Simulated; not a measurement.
The system is AlN, space group P6_3mc.

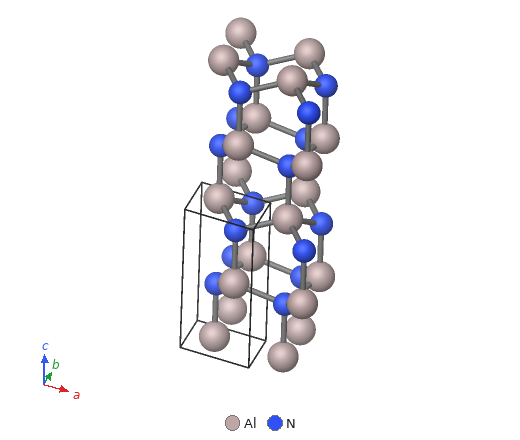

The structure (aluminium light grey, nitrogen blue). 2×2×2 cells are drawn. Some periodic images of atoms are drawn too.

Symmetry: P6_3mc, No. 186, hexagonal system. Conventional cell: a = 3.113 Å, b = 3.113 Å, c = 4.981 Å, α = 90.00°, β = 90.00°, γ = 120.00°. Nearest to Al lie 4 N at 1.89 to 1.90 Å. Nearest to N lie 4 Al at 1.89 to 1.90 Å. Farther neighbours and most contacts between anions are not listed.

```xyz
4
Lattice="3.1130 0.0000 0.0000 -1.5565 2.6959 0.0000 0.0000 0.0000 4.9810" Properties=species:S:1:pos:R:3 pbc="T T T"
Al    0.0000    1.7973   -0.0046
Al    1.5565    0.8986    2.4859
N     0.0000    1.7973    1.8974
N     1.5565    0.8986    4.3879
```

Computed with an electronic-structure code: DFT LDA, scalar-relativistic, plane waves, PAW. Settings: cutoff 420 eV, 12×12×6 k-mesh, fixed occupations, 4×4×2 q-mesh, PAW set soft 2. The crystal is polar: long-wave LO modes that the supercell lacks would add about -158 meV at 0 K by a Fröhlich model.

The database entry behind the starting cell differs from later determinations by our own check (inner coordinate u about 0.002 short), so it need not match the best structure at ambient conditions.

What does the calculation give for the Born charge (rows field, columns displacement)?

Neutrality makes the Born charges add up to zero. The most electronegative element, N, alone carries negative charge. Symmetry leaves 2 kinds of site among the 4 atoms, and equivalent atoms share their principal values. Mean Born charge (rows field, columns displacement): Al1 2.58, N3 -2.58 e.

Born charge (rows field, columns displacement) (e), principal values of the symmetric part by kind of site:

```csv
atom,atoms with these values,low,middle,high,mean
Al1,2,2.53,2.53,2.69,2.58
N3,2,-2.69,-2.53,-2.53,-2.58
```

In full for Al1:

```
2.53 0.00 0.00
0.00 2.53 0.00
0.00 0.00 2.69
```

Measured cost of this study's runs, whether or not they are used above (LDA, AlN, cutoff 420 eV), all on 8 threads of Arm Neoverse V2, shared host:

| run | atoms | k-mesh | q-mesh | dense mesh | runs | wall time |
| --- | --- | --- | --- | --- | --- | --- |
| SCF | 4 | 6×6×4 | – | – | 1 | 0.33 s |
| relaxation of atoms | 4 | 9×9×6 | – | – | 1 | 2.1 s |
| SCF, dense-mesh levels and bands, from a saved state | 4 | 9×9×6 | – | 18×18×10 | 1 | 2.1 s |
| SCF and states at listed k-points, from a saved state | 4 | 9×9×6 | – | – | 4 | 0.68 to 1.9 s each |
| DFPT phonons | 4 | 9×9×6 | – | – | 1 | 14 s |
| SCF and states at listed k-points | 4 | 9×9×6 | – | – | 8 | 0.67 to 1.6 s each |
| DFPT phonons | 4 | 10×10×6 | 2×2×1 | – | 1 | 9.3 s |
| SCF and states at listed k-points | 16 | 3×3×3 | – | – | 37 | 0.93 to 2.1 s each |
| DFPT phonons | 4 | 12×12×6 | 4×4×2 | – | 3 | 1.8 min each |
| SCF and states at listed k-points | 128 | 2×2×2 | – | – | 13 | 61 s to 2 min each |
| cell relaxation | 4 | 12×12×6 | – | – | 2 | 2.5 to 2.9 s each |
| SCF and states at listed k-points, from a saved state | 4 | 12×12×6 | – | – | 2 | 0.91 to 0.93 s each |

Each time is that of one step. Some steps read the files of earlier runs, which need not all be listed here.

[Launcher and loader lines and one remark on files are left out of these logs.]

[Logs are printed without paths, hosts, clocks, repeated set-up lines and the standing remarks that a program may print on its own settings, such as how far it seeks lower states.]

[Hosts, paths, dates, database ids (printed as entryN), source tags and the programs' standing remarks are cut or masked in the printed files.]
